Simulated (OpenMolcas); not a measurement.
# Run report: Mn³⁺, multiconfigurational calculation

- system: Mn³⁺, among 6 point charges of −1.1 e at 1.79 Å, octahedron (Oh), whose field is part of the energies.
- method: state-averaged SS-CASPT2, IPEA shift 0.25, imaginary shift 0.1 hartree, closed shells 3s 3p correlated, active space 4 electrons in the shell 3d, basis ANO-RCC-VTZP, DKH2 scalar Hamiltonian, spin-orbit coupling by RASSI with atomic mean-field integrals (OpenMolcas)

**Input**
```
&GATEWAY
Coord
1

Mn 0.0 0.0 0.0
Basis=ANO-RCC-VTZP
Group=XYZ
NoMove
AngMom=0.0 0.0 0.0
AMFI
XField
3 Angstrom 0
1.790000 0.000000 0.000000 -1.100000
0.000000 1.790000 0.000000 -1.100000
0.000000 0.000000 1.790000 -1.100000
&SEWARD
&RASSCF
FileOrb=start.orb
Symmetry=1
Spin=5
nActEl=4 0 0
Inactive=3 6
Ras2=5 0
CIRoot=5 5 1
SDav=5
CIMx=300
Iter=120 100
PrWF=0.3
OrbListing=Nothing
MaxOrb=0
>>> COPY $Project.JobIph JOB001
&RASSCF
FileOrb=start.orb
Symmetry=1
Spin=3
nActEl=4 0 0
Inactive=3 6
Ras2=5 0
CIRoot=45 45 1
SDav=45
CIMx=300
Iter=120 100
PrWF=0.3
OrbListing=Nothing
MaxOrb=0
>>> COPY $Project.JobIph JOB002
&RASSCF
FileOrb=start.orb
Symmetry=1
Spin=1
nActEl=4 0 0
Inactive=3 6
Ras2=5 0
CIRoot=50 50 1
SDav=50
CIMx=300
Iter=120 100
PrWF=0.3
OrbListing=Nothing
MaxOrb=0
>>> COPY $Project.JobIph JOB003
&RASSI
NrOfJobIphs=3 5 45 50
1 2 3 4 5
1 2 3 4 5 6 7 8 9 10 11 12 13 14 15 16 17 18 19 20 21 22 23 24 25 26 27
28 29 30 31 32 33 34 35 36 37 38 39 40 41 42 43 44 45
1 2 3 4 5 6 7 8 9 10 11 12 13 14 15 16 17 18 19 20 21 22 23 24 25 26 27
28 29 30 31 32 33 34 35 36 37 38 39 40 41 42 43 44 45 46 47 48 49 50
IphNames
JOB001
JOB002
JOB003
EJob
SpinOrbit
DIPRint=1.0
SOCoupling=1000.0
Subsets=2
Property=9
'ANGMOM' 1 'ANGMOM' 2 'ANGMOM' 3 'MLTPL  1' 1 'MLTPL  1' 2 'MLTPL  1' 3
'AMFI' 1 'AMFI' 2 'AMFI' 3
SOProperty=3
'ANGMOM' 1 'ANGMOM' 2 'ANGMOM' 3
>>> COPY JOB001 $Project.JobIph
&CASPT2
Multistate=5 1 2 3 4 5
NoMult
Frozen=2 3
IPEA=0.25
Imaginary=0.1
MaxIter=60
WThr=0.0 0.3 0.05
PrWF=0.5
NoMix
>>> COPY JOB002 $Project.JobIph
&CASPT2
Multistate=45 1 2 3 4 5 6 7 8 9 10 11 12 13 14 15 16 17 18 19 20 21 22
23 24 25 26 27 28 29 30 31 32 33 34 35 36 37 38 39 40 41 42 43 44 45
NoMult
Frozen=2 3
IPEA=0.25
Imaginary=0.1
MaxIter=60
WThr=0.0 0.3 0.05
PrWF=0.5
NoMix
>>> COPY JOB003 $Project.JobIph
&CASPT2
Multistate=50 1 2 3 4 5 6 7 8 9 10 11 12 13 14 15 16 17 18 19 20 21 22
23 24 25 26 27 28 29 30 31 32 33 34 35 36 37 38 39 40 41 42 43 44 45 46
47 48 49 50
NoMult
Frozen=2 3
IPEA=0.25
Imaginary=0.1
MaxIter=60
WThr=0.0 0.3 0.05
PrWF=0.5
NoMix
```

The file start.orb holds starting orbitals from an earlier step. A driver script formed the levels outside the program, from RASSI's spin-orbit matrix and the CASPT2 energies (for multi-state variants, the effective Hamiltonian), averaged over the components of each term or state. The log and the time are those of the CASPT2 step.

Hardware: 1 thread of AMD EPYC (Zen 5), 64 GiB of memory available, shared host.

Command:
```bash
OMP_NUM_THREADS=1 MOLCAS_MEM=1689 MOLCAS_PROJECT=a pymolcas a.inp > a.log  # once for each step of the input, in one work folder
```

**Output (extracts)**
```
--- CASPT2 ---
Orbital specifications:
      -----------------------

      Symmetry species                           1   2
                                                ag  au
      Frozen orbitals                            2   3
      Inactive orbitals                          1   3
      Active orbitals                            5   0
      Secondary orbitals                        22  23
      Deleted orbitals                           0   0
      Number of basis functions                 30  29
Type of calculation                        SS-CASPT2
      Fock operator                              state-specific
      IPEA shift                                 0.25
      Real shift                                 0.00
      Imaginary shift                            0.10
      The input orbitals will be transformed to quasi-canonical
Reference energy:       -1161.2738535127
      E2 (Non-variational):      -0.3688105660
      Shift correction:          -0.0000722576
      E2 (Variational):          -0.3688828236
      Total energy:           -1161.6427363363
      Residual norm:              0.0000001929
      Reference weight:           0.95609
      Contributions to the CASPT2 correlation energy
      Active & Virtual Only:         -0.0447596279
      One Inactive Excited:          -0.1856671101
      Two Inactive Excited:          -0.1383838280
Reference energy:       -1161.2738535127
      E2 (Non-variational):      -0.3687866339
      Shift correction:          -0.0000722321
      E2 (Variational):          -0.3688588660
      Total energy:           -1161.6427123788
      Residual norm:              0.0000001916
      Reference weight:           0.95610
      Contributions to the CASPT2 correlation energy
      Active & Virtual Only:         -0.0447598367
      One Inactive Excited:          -0.1856420812
      Two Inactive Excited:          -0.1383847160
::    CASPT2 Root  1     Total energy:  -1161.64273634
::    CASPT2 Root  2     Total energy:  -1161.64271238
::    CASPT2 Root  3     Total energy:  -1161.62814896
::    CASPT2 Root  4     Total energy:  -1161.62814894
::    CASPT2 Root  5     Total energy:  -1161.62734941
--- CASPT2 ---
Orbital specifications:
      -----------------------

      Symmetry species                           1   2
                                                ag  au
      Frozen orbitals                            2   3
      Inactive orbitals                          1   3
      Active orbitals                            5   0
      Secondary orbitals                        22  23
      Deleted orbitals                           0   0
      Number of basis functions                 30  29
Type of calculation                        SS-CASPT2
      Fock operator                              state-specific
      IPEA shift                                 0.25
      Real shift                                 0.00
      Imaginary shift                            0.10
      The input orbitals will be transformed to quasi-canonical
Reference energy:       -1161.1737287426
      E2 (Non-variational):      -0.3760288125
      Shift correction:          -0.0000874490
      E2 (Variational):          -0.3761162615
      Total energy:           -1161.5498450041
      Residual norm:              0.0000005279
      Reference weight:           0.95450
      Contributions to the CASPT2 correlation energy
      Active & Virtual Only:         -0.0499695069
      One Inactive Excited:          -0.1898565100
      Two Inactive Excited:          -0.1362027956
Reference energy:       -1161.1737287426
      E2 (Non-variational):      -0.3760313497
      Shift correction:          -0.0000874442
      E2 (Variational):          -0.3761187939
      Total energy:           -1161.5498475365
      Residual norm:              0.0000005280
      Reference weight:           0.95449
      Contributions to the CASPT2 correlation energy
      Active & Virtual Only:         -0.0499694426
      One Inactive Excited:          -0.1898591004
      Two Inactive Excited:          -0.1362028066
::    CASPT2 Root  1     Total energy:  -1161.54984500
::    CASPT2 Root  2     Total energy:  -1161.54984754
::    CASPT2 Root  3     Total energy:  -1161.54987201
::    CASPT2 Root  4     Total energy:  -1161.54406194
::    CASPT2 Root  5     Total energy:  -1161.54435816
::    CASPT2 Root  6     Total energy:  -1161.54362906
::    CASPT2 Root  7     Total energy:  -1161.54353267
::    CASPT2 Root  8     Total energy:  -1161.54353263
::    CASPT2 Root  9     Total energy:  -1161.54022824
::    CASPT2 Root 10     Total energy:  -1161.54026466
::    CASPT2 Root 11     Total energy:  -1161.54022611
::    CASPT2 Root 12     Total energy:  -1161.53690554
::    CASPT2 Root 13     Total energy:  -1161.52913855
::    CASPT2 Root 14     Total energy:  -1161.52923375
::    CASPT2 Root 15     Total energy:  -1161.52884603
::    CASPT2 Root 16     Total energy:  -1161.52561912
::    CASPT2 Root 17     Total energy:  -1161.52560815
::    CASPT2 Root 18     Total energy:  -1161.52562592
::    CASPT2 Root 19     Total energy:  -1161.52764055
::    CASPT2 Root 20     Total energy:  -1161.51913523
::    CASPT2 Root 21     Total energy:  -1161.51894555
::    CASPT2 Root 22     Total energy:  -1161.51710238
::    CASPT2 Root 23     Total energy:  -1161.51742465
::    CASPT2 Root 24     Total energy:  -1161.51742539
::    CASPT2 Root 25     Total energy:  -1161.50808604
::    CASPT2 Root 26     Total energy:  -1161.50804519
::    CASPT2 Root 27     Total energy:  -1161.50803832
::    CASPT2 Root 28     Total energy:  -1161.50584873
::    CASPT2 Root 29     Total energy:  -1161.50584892
::    CASPT2 Root 30     Total energy:  -1161.50565614
--- CASPT2 ---
Orbital specifications:
      -----------------------

      Symmetry species                           1   2
                                                ag  au
      Frozen orbitals                            2   3
      Inactive orbitals                          1   3
      Active orbitals                            5   0
      Secondary orbitals                        22  23
      Deleted orbitals                           0   0
      Number of basis functions                 30  29
Type of calculation                        SS-CASPT2
      Fock operator                              state-specific
      IPEA shift                                 0.25
      Real shift                                 0.00
      Imaginary shift                            0.10
      The input orbitals will be transformed to quasi-canonical
Reference energy:       -1161.1209117310
      E2 (Non-variational):      -0.3811492274
      Shift correction:          -0.0000857510
      E2 (Variational):          -0.3812349784
      Total energy:           -1161.5021467094
      Residual norm:              0.0000003136
      Reference weight:           0.95380
      Contributions to the CASPT2 correlation energy
      Active & Virtual Only:         -0.0518444023
      One Inactive Excited:          -0.1936660117
      Two Inactive Excited:          -0.1356388134
Reference energy:       -1161.1209117310
      E2 (Non-variational):      -0.3808030566
      Shift correction:          -0.0000849078
      E2 (Variational):          -0.3808879644
      Total energy:           -1161.5017996954
      Residual norm:              0.0000002986
      Reference weight:           0.95392
      Contributions to the CASPT2 correlation energy
      Active & Virtual Only:         -0.0517178236
      One Inactive Excited:          -0.1935146812
      Two Inactive Excited:          -0.1355705518
::    CASPT2 Root  1     Total energy:  -1161.50214671
::    CASPT2 Root  2     Total energy:  -1161.50179970
::    CASPT2 Root  3     Total energy:  -1161.50263685
::    CASPT2 Root  4     Total energy:  -1161.50260863
::    CASPT2 Root  5     Total energy:  -1161.50217048
::    CASPT2 Root  6     Total energy:  -1161.49649361
::    CASPT2 Root  7     Total energy:  -1161.49830327
::    CASPT2 Root  8     Total energy:  -1161.49816017
::    CASPT2 Root  9     Total energy:  -1161.49780436
::    CASPT2 Root 10     Total energy:  -1161.49816759
::    CASPT2 Root 11     Total energy:  -1161.49402889
::    CASPT2 Root 12     Total energy:  -1161.49409051
::    CASPT2 Root 13     Total energy:  -1161.49502596
::    CASPT2 Root 14     Total energy:  -1161.48039581
::    CASPT2 Root 15     Total energy:  -1161.48057758
::    CASPT2 Root 16     Total energy:  -1161.48084476
::    CASPT2 Root 17     Total energy:  -1161.48358739
::    CASPT2 Root 18     Total energy:  -1161.48341140
::    CASPT2 Root 19     Total energy:  -1161.46319321
::    CASPT2 Root 20     Total energy:  -1161.46383071
::    CASPT2 Root 21     Total energy:  -1161.46406880
::    CASPT2 Root 22     Total energy:  -1161.47504969
::    CASPT2 Root 23     Total energy:  -1161.46329930
::    CASPT2 Root 24     Total energy:  -1161.46256320
::    CASPT2 Root 25     Total energy:  -1161.45146053
::    CASPT2 Root 26     Total energy:  -1161.44378249
::    CASPT2 Root 27     Total energy:  -1161.44337757
::    CASPT2 Root 28     Total energy:  -1161.44341174
::    CASPT2 Root 29     Total energy:  -1161.42717979
::    CASPT2 Root 30     Total energy:  -1161.42718225
```

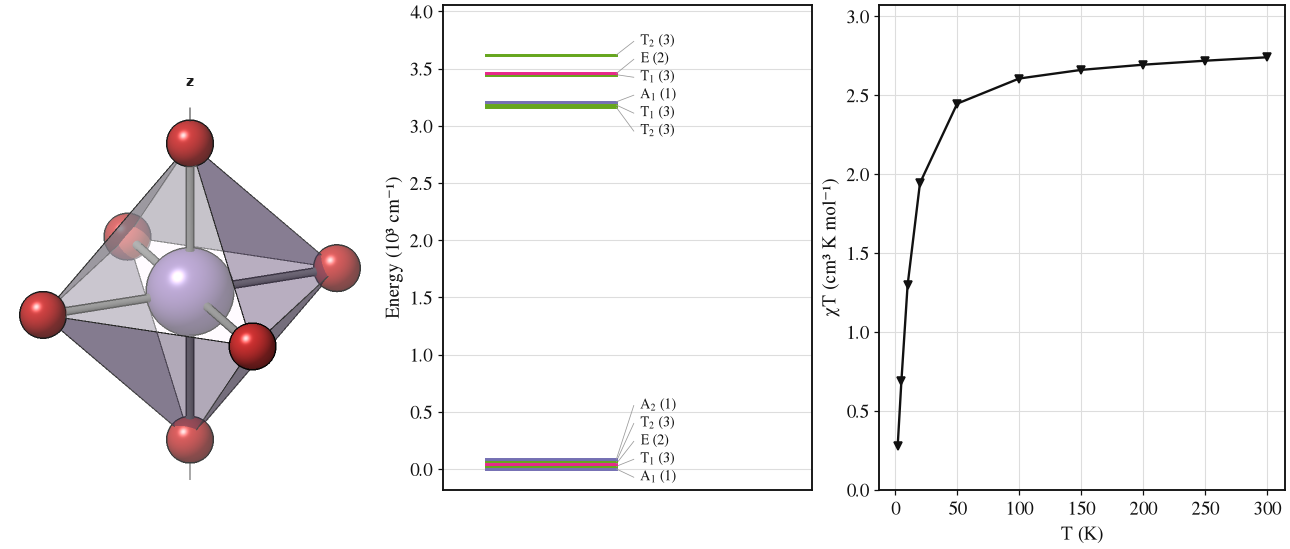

Mn³⁺ (3d⁴) among 6 point charges of −1.1 e at 1.79 Å, arranged as: octahedron (Oh), with its levels and susceptibility. Labels give the representation in O, Td, D4 or D3 as the site allows (double group for half-integer spin) where it could be assigned and, in brackets, the degeneracy; spin-free states, where drawn, share the zero of the spin-orbit levels. Powder susceptibility by Van Vleck's formula. The ground level is A₁, non-degenerate, 100 % from states of spin multiplicity 5. The next level lies at 24 cm⁻¹ (T₁). χT is 0.275 cm³ K mol⁻¹ at 2 K and 2.74 at 300 K, an effective moment of 4.68 μB.

**Results in brief**

| quantity | value |
| --- | --- |
| outcome | converged; degenerate states are split by up to 346 cm⁻¹ |
| energy of the lowest spin-free term | −1161.64272 hartree |
| energy of the lowest spin-orbit level | −1161.64317 hartree |
| CASPT2 correlation energy | −0.3689 hartree |
| largest spread among components of a term | 345.7 cm⁻¹ |
| lowest reference weight | 0.939 |
| wall time | 6.6 s |

**Remarks**

The components of ³T1, which symmetry makes degenerate, are split by 346 cm⁻¹ in CASPT2, and those of 17 more by over 50 cm⁻¹. This is an artefact; the levels of such states rest on averages and are uncertain by about as much. Limits: orbital doublet at a regular site, Jahn-Teller distortion not allowed for; point charges lack covalency, field too small at true ligand charges; small active space favours high spin, ground spin may be wrong.
